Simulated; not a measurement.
# Atoms in CsSnI₃

CsSnI₃ (space group R3̄c, No. 167), a = 8.716 Å and c = 20.763 Å. Cell and atoms were relaxed with PBEsol.

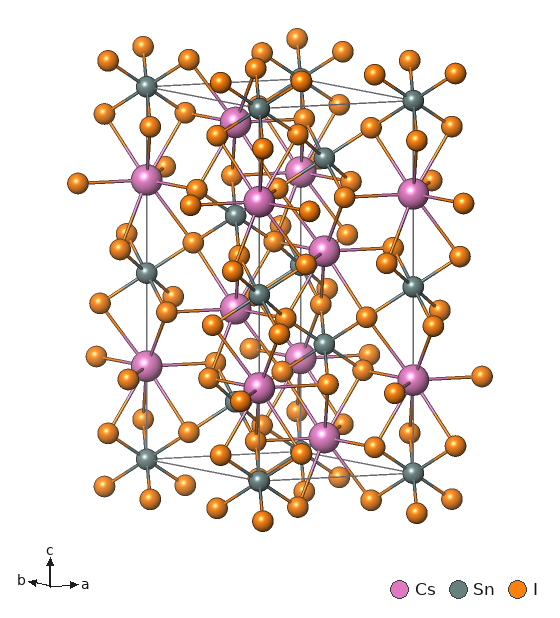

The frame is the conventional cell. Atoms beyond the cell are drawn where they complete the neighbours of those inside.

Each Cs has nine I neighbours, three at 3.89 Å and six at 4.30 Å. Around each Sn lie six I, at the corners of an octahedron, 3.09 Å away. The SnI₆ octahedra share corners with one another. Each I is bound to three Cs and two Sn. The bonds link all atoms into one three-dimensional net.

The conventional cell holds 6 formula units in 1366.1 Å³, which makes a density of 4.61 g/cm³.

Run time: 72 s on 4 threads of Arm Neoverse V2, shared host (cell relaxation, PBEsol, CsSnI3, 10 atoms, k-mesh 6×6×6, cutoff 420 eV).
